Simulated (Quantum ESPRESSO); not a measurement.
# Atoms in BaPtP

BaPtP, cubic, space group P2₁3 (No. 198); a = 6.601 Å. The picture shows the structure after relaxing cell and atoms with PBE in Quantum ESPRESSO.

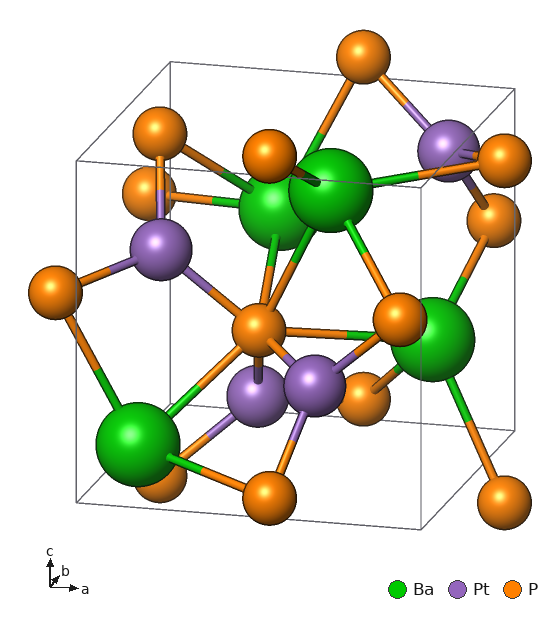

Thin lines mark the conventional cell. Atoms beyond the cell are drawn where they complete the neighbours of those inside.

**How many P atoms surround each Ba, and how far away?** Four P, one at 3.16 Å and three at 3.30 Å.

**How many P atoms surround each Pt, and how are they arranged?** Three P, in a flat triangle, 2.38 Å away.

**And seen from P: to which atoms is it bound?** To four Ba and three Pt.

Cost of the run (Quantum ESPRESSO's pw.x, cell relaxation, PBE, BaPPt, 12 atoms, k-mesh 4×4×4, cutoff 612.3 eV): 7.7 min of wall time on 8 MPI ranks of Arm Neoverse V2, shared host.

[This study's Quantum ESPRESSO runs used version 7.5.]
